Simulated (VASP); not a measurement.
**Driving VASP from ASE on GePd**

Do ASE scripts that read GePd from different structure formats give one answer, and do several routes find one equilibrium volume? All runs use PBEsol. Left out of this account: 1 further run (self-consistent run: a reference on another mesh). The start is a cell from a database of measured crystal structures.

Program: VASP 6.6.1. Level of theory: PBEsol; plane waves and PAW (Ge_d, Pd). Results are calculated unless marked as measured.

### Step 1. Set-up

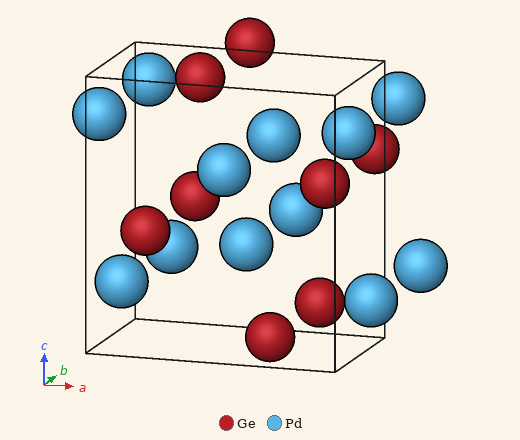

Start, viewed slightly off an axis; germanium red, palladium blue. 1×2×1 cells are drawn. Some periodic images of atoms are drawn too.

Structure file:

```cif
data_structure
_symmetry_space_group_name_H-M 'P 1'
_symmetry_Int_Tables_number 1
_cell_length_a 5.7820
_cell_length_b 3.4810
_cell_length_c 6.2590
_cell_angle_alpha 90.000
_cell_angle_beta 90.000
_cell_angle_gamma 90.000
_cell_volume 125.98
loop_
_atom_site_label
_atom_site_type_symbol
_atom_site_fract_x
_atom_site_fract_y
_atom_site_fract_z
_atom_site_occupancy
Ge1 Ge 0.81000 0.75000 0.57500 1
Ge2 Ge 0.19000 0.25000 0.42500 1
Ge3 Ge 0.69000 0.25000 0.07500 1
Ge4 Ge 0.31000 0.75000 0.92500 1
Pd5 Pd 0.99500 0.75000 0.16600 1
Pd6 Pd 0.00500 0.25000 0.83400 1
Pd7 Pd 0.50500 0.25000 0.66600 1
Pd8 Pd 0.49500 0.75000 0.33400 1
```

### Step 2. Self-consistent run (PBEsol, through ASE)

A single point through ASE, with the structure typed into the script.

run.py

```python
import numpy as np
from ase.calculators.vasp import Vasp
from ase import Atoms
from ase.dft.bandgap import bandgap

atoms = Atoms(['Ge', 'Ge', 'Ge', 'Ge', 'Pd', 'Pd', 'Pd', 'Pd'],
              cell=[[5.782, 0.0, 0.0], [0.0, 3.481, 0.0], [0.0, 0.0, 6.259]],
              scaled_positions=[[0.81, 0.75, 0.575], [0.19, 0.25, 0.425], [0.69, 0.25, 0.075], [0.31, 0.75, 0.925], [0.995, 0.75, 0.166], [0.005, 0.25, 0.834], [0.505, 0.25, 0.666], [0.495, 0.75, 0.334]],
              pbc=True)

calc = Vasp(
    xc='pbesol',
    pp='PBE',
    prec='Accurate',
    encut=410,
    ediff=1e-06,
    nelm=100,
    ismear=-1,
    sigma=0.05,
    lreal=False,
    algo='Normal',
    nbands=59,
    lasph=True,
    lorbit=11,
    lwave=False,
    lcharg=False,
    kpar=8,
    isif=2,
    pp_version='64',
    setups={'Ge': '_d', 'Pd': ''},
    kpts=(5, 9, 5),
    gamma=True,
    txt='vasp.out',
)
atoms.calc = calc

print("energy (eV):", round(atoms.get_potential_energy(), 6))
print("Fermi level (eV):", round(calc.get_fermi_level(), 4))
print("forces (eV/A):")
print(np.round(atoms.get_forces(), 4))
print("stress (GPa, Voigt, tension positive):", np.round(atoms.get_stress() * 160.21766, 3))
gap, p1, p2 = bandgap(calc, direct=False)
print("gap on the mesh (eV):", round(gap, 4))
```

Potentials, in the order of the species: Ge_d and Pd (PBE family, release 64).

Run with:

```
> export ASE_VASP_COMMAND="mpirun -np 8 vasp_std"
> python run.py
```

The log of the run:

```text
energy (eV): -46.964982
Fermi level (eV): 9.2083
forces (eV/A):
[[ 1.1202 -0.      0.4923]
 [-1.1202  0.     -0.4923]
 [-1.1202  0.      0.4923]
 [ 1.1202 -0.     -0.4923]
 [-0.2296  0.      2.2452]
 [ 0.2296  0.     -2.2452]
 [ 0.2296  0.      2.2452]
 [-0.2296  0.     -2.2452]]
stress (GPa, Voigt, tension positive): [-4.389 -2.1   -4.015 -0.    -0.     0.   ]
gap on the mesh (eV): 0.0
```

It took 25 s on 8 MPI ranks of Intel Xeon 6975P-C (Granite Rapids), shared host; peak memory 2.5 GiB.

Lines that name or quote the potential files are left out of all logs, and their timing lines are given in words.

ASE turned this into the INCAR:

```
ENCUT = 410.000000
SIGMA = 0.050000
EDIFF = 1.00e-06
ALGO = Normal
GGA = PS
PREC = Accurate
ISIF = 2
ISMEAR = -1
KPAR = 8
LORBIT = 11
NBANDS = 59
NELM = 100
LASPH = .TRUE.
LCHARG = .FALSE.
LWAVE = .FALSE.
LREAL = .FALSE.
```

The KPOINTS that ASE wrote:

```
KPOINTS created by Atomic Simulation Environment
0
Gamma
5 9 5
0 0 0
```

VASP's own log, vasp.out:

```text
[banner, memory and clock lines left out]
running    8 mpi-ranks, on    1 nodes
 distrk:  each k-point on    1 cores,    8 groups
 distr:  one band on    1 cores,    1 groups

 POSCAR found type information on POSCAR GePd
 POSCAR found :  2 types and       8 ions
|                                                                             |
|           W    W    AA    RRRRR   N    N  II  N    N   GGGG   !!!           |
|           W    W   A  A   R    R  NN   N  II  NN   N  G    G  !!!           |
|           W    W  A    A  R    R  N N  N  II  N N  N  G       !!!           |
|           W WW W  AAAAAA  RRRRR   N  N N  II  N  N N  G  GGG   !            |
|           WW  WW  A    A  R   R   N   NN  II  N   NN  G    G                |
|           W    W  A    A  R    R  N    N  II  N    N   GGGG   !!!           |
|                                                                             |
|     For optimal performance we recommend to set                             |
|       NCORE = 2 up to number-of-cores-per-socket                            |
|     NCORE specifies how many cores store one orbital (NPAR=cpu/NCORE).      |
|     This setting can greatly improve the performance of VASP for DFT.       |
|     The default, NCORE=1 might be grossly inefficient on modern             |
|     multi-core architectures or massively parallel machines. Do your        |
|     Unfortunately you need to use the default for GW and RPA                |
|     calculations (for HF NCORE is supported but not extensively tested      |
|     yet).                                                                   |
|                                                                             |

|                                                                             |
|               ----> ADVICE to this user running VASP <----                  |
|                                                                             |
|     You enforced a specific xc type in the INCAR file but a different       |
|     [... a line on the potential file left out ...]
|     I HOPE YOU KNOW WHAT YOU ARE DOING!                                     |
|                                                                             |

 LDA part: xc-table for (Slater+PW92), standard interpolation
 POSCAR, INCAR and KPOINTS ok, starting setup
 FFT: planning ... GRIDC
 FFT: planning ... GRID_SOFT
 FFT: planning ... GRID
 WAVECAR not read
 entering main loop
       N       E                     dE             d eps       ncg     rms          rms(c)
DAV:   1     0.107365348311E+04    0.10737E+04   -0.36131E+04  7063   0.368E+03
DAV:   2     0.149480937113E+03   -0.92417E+03   -0.88171E+03  5310   0.962E+02
DAV:   3    -0.351875317162E+02   -0.18467E+03   -0.17547E+03  5588   0.221E+02
DAV:   4    -0.483929079848E+02   -0.13205E+02   -0.12913E+02  6225   0.696E+01
DAV:   5    -0.487832817853E+02   -0.39037E+00   -0.38955E+00  5854   0.126E+01    0.186E+01
DAV:   6    -0.473632514186E+02    0.14200E+01   -0.73308E+00  6136   0.150E+01    0.816E+00
DAV:   7    -0.470535488716E+02    0.30970E+00   -0.11217E+00  5852   0.854E+00    0.484E+00
DAV:   8    -0.469778148990E+02    0.75734E-01   -0.24755E-01  6043   0.266E+00    0.747E-01
DAV:   9    -0.469726338676E+02    0.51810E-02   -0.27443E-02  6964   0.149E+00    0.331E-01
DAV:  10    -0.469718682010E+02    0.76567E-03   -0.52656E-03  6070   0.499E-01    0.899E-02
DAV:  11    -0.469719078878E+02   -0.39687E-04   -0.65900E-04  5759   0.175E-01    0.460E-02
DAV:  12    -0.469719179821E+02   -0.10094E-04   -0.47963E-05  6886   0.533E-02    0.112E-02
DAV:  13    -0.469719151221E+02    0.28600E-05   -0.57792E-06  5006   0.155E-02    0.378E-03
DAV:  14    -0.469719148523E+02    0.26974E-06   -0.87072E-07  3186   0.497E-03
   1 F= -.46971915E+02 E0= -.46964982E+02  d E =-.138647E-01
```

OUTCAR, selected parts (step 2):

```text
ion  position               nearest neighbor table
   1  0.810  0.750  0.575-   8 2.36   7 2.54   7 2.54   6 2.63   6 2.63   5 2.77
   2  0.190  0.250  0.425-   7 2.36   8 2.54   8 2.54   5 2.63   5 2.63   6 2.77
   3  0.690  0.250  0.075-   6 2.36   5 2.54   5 2.54   8 2.63   8 2.63   7 2.77
   4  0.310  0.750  0.925-   5 2.36   6 2.54   6 2.54   7 2.63   7 2.63   8 2.77
   5  0.995  0.750  0.166-   4 2.36   3 2.54   3 2.54   2 2.63   2 2.63   6 2.71   6 2.71   1 2.77
                             8 3.08   8 3.08
   6  0.005  0.250  0.834-   3 2.36   4 2.54   4 2.54   1 2.63   1 2.63   5 2.71   5 2.71   2 2.77
                             7 3.08   7 3.08
   7  0.505  0.250  0.666-   2 2.36   1 2.54   1 2.54   4 2.63   4 2.63   8 2.71   8 2.71   3 2.77
                             6 3.08   6 3.08
   8  0.495  0.750  0.334-   1 2.36   2 2.54   2 2.54   3 2.63   3 2.63   7 2.71   7 2.71   4 2.77
                             5 3.08   5 3.08

  LATTYP: Found a simple orthorhombic cell.
 ALAT       =     3.4810000000
 B/A-ratio  =     1.6610169492
 C/A-ratio  =     1.7980465384

 Subroutine GETGRP returns: Found  8 space group operations
 (whereof  2 operations were pure point group operations)

The static configuration has the point symmetry S_2 .
 The point group associated with its full space group is D_2h.

 Found     45 irreducible k-points:

   k-points           NKPTS =     45   k-points in BZ     NKDIM =     45   number of bands    NBANDS=     59

   dimension x,y,z NGX =    40 NGY =   24 NGZ =   42
   dimension x,y,z NGXF=    80 NGYF=   48 NGZF=   84

   ENCUT  =  410.0 eV  30.13 Ry    5.49 a.u.   9.55  5.75 10.33*2*pi/ulx,y,z

   NELECT =      96.0000    total number of electrons

 k-points in reciprocal lattice and weights: KPOINTS created by Atomic Simulation Env
   0.00000000  0.00000000  0.00000000       0.004
   0.20000000  0.00000000  0.00000000       0.009
   0.40000000  0.00000000  0.00000000       0.009
   0.00000000  0.11111111  0.00000000       0.009
   0.20000000  0.11111111  0.00000000       0.018
   0.40000000  0.11111111  0.00000000       0.018
   0.00000000  0.22222222  0.00000000       0.009
   0.20000000  0.22222222  0.00000000       0.018
   0.40000000  0.22222222  0.00000000       0.018
[...]
0.20000000  0.44444444  0.40000000       0.036
   0.40000000  0.44444444  0.40000000       0.036

 average (electrostatic) potential at core
       1 -70.0241       2 -70.0241       3 -70.0241       4 -70.0241       5 -72.0858
       6 -72.0858       7 -72.0858       8 -72.0858

 E-fermi :   9.2083

 k-point     1 :       0.0000    0.0000    0.0000
  band No.  band energies     occupation
    ...
     44       6.9129      2.00000
     45       7.0495      2.00000
     46       7.2586      2.00000
     47       8.2892      2.00000
     48       9.0811      1.85417
     49       9.2692      0.45653
     50       9.8683      0.00000
     51      12.9596      0.00000
     52      13.0574      0.00000
     53      13.0934      0.00000
    ...

 k-point     2 :       0.2000    0.0000    0.0000
  band No.  band energies     occupation
    ...
     43       6.8242      2.00000
     44       6.9200      2.00000
     45       6.9999      2.00000
     46       7.2609      2.00000
     47       7.8640      2.00000
     48       9.5371      0.00278
     49       9.7953      0.00002
     50      10.9077      0.00000
     51      12.2311      0.00000
     52      12.8610      0.00000
    ...

 k-point     3 :       0.4000    0.0000    0.0000
  band No.  band energies     occupation
    ...
     43       6.7590      2.00000
     44       6.9075      2.00000
     45       6.9217      2.00000
     46       6.9290      2.00000
     47       8.7572      1.99976
     48      10.4001      0.00000
     49      10.6536      0.00000
     50      11.0304      0.00000
     51      12.0303      0.00000
     52      12.1903      0.00000
    ...

  Total        3.4510213      1.6509763      3.1572101     -0.0000000      0.0000000      0.0000000
  in kB       43.8905633     20.9973436     40.1538330     -0.0000000      0.0000000      0.0000000
  external PRESSURE =      35.0139133 kB  Pullay stress =       0.0000000 kB

  energy-cutoff  :      410.00
  volume of cell :      125.98
      direct lattice vectors                 reciprocal lattice vectors
     5.782000000  0.000000000  0.000000000     0.172950536  0.000000000  0.000000000
     0.000000000  3.481000000  0.000000000     0.000000000  0.287273772  0.000000000
     0.000000000  0.000000000  6.259000000     0.000000000  0.000000000  0.159769931

 POSITION                                       TOTAL-FORCE (eV/Angst)
 -----------------------------------------------------------------------------------
      4.68342      2.61075      3.59893         1.120205     -0.000000      0.492309
      1.09858      0.87025      2.66007        -1.120205      0.000000     -0.492309
      3.98958      0.87025      0.46943        -1.120205      0.000000      0.492309
      1.79242      2.61075      5.78957         1.120205     -0.000000     -0.492309
      5.75309      2.61075      1.03899        -0.229644      0.000000      2.245177
      0.02891      0.87025      5.22001         0.229644      0.000000     -2.245177
      2.91991      0.87025      4.16849         0.229644      0.000000      2.245177
      2.86209      2.61075      2.09051        -0.229644      0.000000     -2.245177
 -----------------------------------------------------------------------------------
    total drift:                               -0.000000     -0.000000      0.000000

  FREE ENERGIE OF THE ION-ELECTRON SYSTEM (eV)
  ---------------------------------------------------
  free  energy   TOTEN  =       -46.9719148523 eV

  energy  without entropy=      -46.9580501401  energy(sigma->0) =      -46.96498250

 total charge
# of ion       s       p       d       tot
------------------------------------------
    1        1.157   1.106  10.074  12.338
    2        1.157   1.106  10.074  12.338
    3        1.157   1.106  10.074  12.338
    4        1.157   1.106  10.074  12.338
    5        0.492   0.611   8.607   9.709
    6        0.492   0.611   8.607   9.709
    7        0.492   0.611   8.607   9.709
    8        0.492   0.611   8.607   9.709
--------------------------------------------------
tot          6.594   6.869  74.725  88.188

[... 3 further parts left out ...]
```

The PAW data sets were made with PBE, which is usual practice but a small mismatch for other functionals. At this level the cell is under a pressure of 3.5 GPa, so at these settings it is away from equilibrium.

This step gave:

- SCF cycles: 14
- electrons: 96
- bands: 59
- irreducible k-points: 45
- symmetry operations: 8
- free energy (TOTEN): -46.97 eV
- energy at zero smearing: -46.96 eV
- Fermi energy: 9.208 eV
- pressure: 3.501 GPa
- metallic: yes

Force by atom:

```tsv
atom	x (eV/Å)	y (eV/Å)	z (eV/Å)	size
Ge1	1.12	0.00	0.49	1.22
Ge2	-1.12	0.00	-0.49	1.22
Ge3	-1.12	0.00	0.49	1.22
Ge4	1.12	0.00	-0.49	1.22
Pd5	-0.23	0.00	2.25	2.26
Pd6	0.23	0.00	-2.25	2.26
Pd7	0.23	0.00	2.25	2.26
Pd8	-0.23	0.00	-2.25	2.26
```

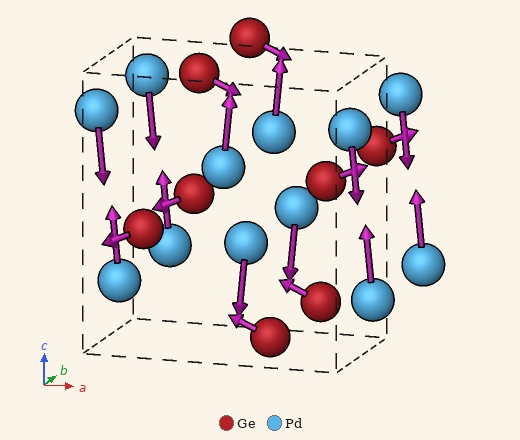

Force as arrows, the longest 2.26 eV/Å. 1×2×1 cells are drawn. Some periodic images of atoms are drawn too.

The pressure is 3.50 GPa and the largest force 2.257 eV/Å, so the cell is not at a minimum at these settings.

(Part 1 of 4 ends here.)

[Lines on the potential files, build, host, timing and source positions are cut from VASP's logs without a mark.]

[Logs are printed without paths, hosts, clocks, repeated set-up lines and the standing remarks that a program may print on its own settings, such as how far it seeks lower states.]

[Hosts, paths, dates, database ids (printed as entryN), source tags and the programs' standing remarks are cut or masked in the printed files.]

[A measured line is paired with the nearest computed mode of its activity, which favours agreement.]

[In band tables of VASP the shares of atoms and orbitals are scaled to a sum of 1 inside the atoms' spheres.]
